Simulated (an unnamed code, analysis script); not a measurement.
# FePt: fixed-moment calculation

Tetraferroplatinum (FePt) (space group P4/mmm, No. 123), with a = 2.724 Å and c = 3.720 Å. The total spin moment was held at a series of values (the cell holds 2 atoms), computed with PBE in the unnamed code (a plane-wave cutoff of 420 eV and 14 × 14 × 10 k-points). The second plot shows the slope dE/dM, which is the magnetic field needed to hold each moment (1 meV/μB is 17.3 T). Energies count from the state without a moment.

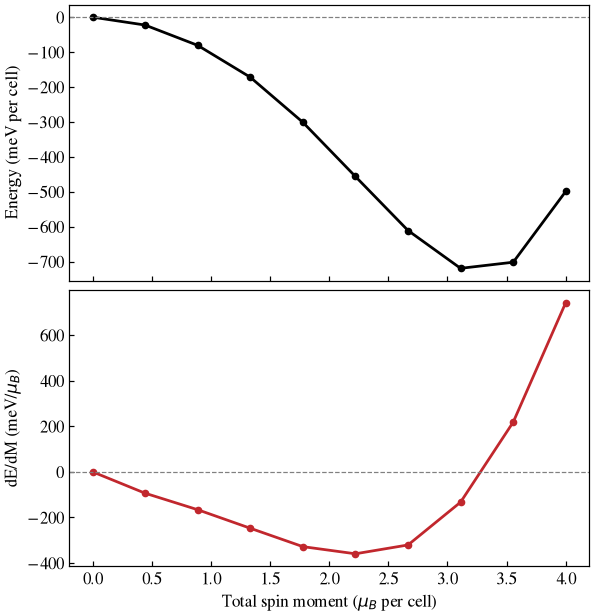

The energy falls as soon as a moment forms, so the state without spin is unstable, as by Stoner's criterion. A run with a free moment settles at 3.28 μB per cell, where the slope vanishes. The lowest point of the curve is 720 meV below the state without spin. Holding 4.00 μB would take about 13000 T, far more than any laboratory magnet gives. The real crystal is a ferromagnet.

Wall times in the study that this comes from, which may hold more runs than are used here (unnamed code, FePt, 2 atoms, k-mesh 14×14×10, cutoff 420 eV), on shared hosts:

| run | level | hardware | runs | wall time |
| --- | --- | --- | --- | --- |
| SCF, from a saved state | PBE, spin-polarised | 2 threads of Arm Neoverse V1 | 1 | 6.2 s |
| SCF | PBE | 1 thread of Arm Neoverse V1 | 2 | 7.6 s each |
| SCF | PBE, spin-polarised | 1 thread of Arm Neoverse V1 | 13 | 16 to 25 s each |

Each time is that of one step. Some steps read the files of earlier runs, which need not all be listed here.
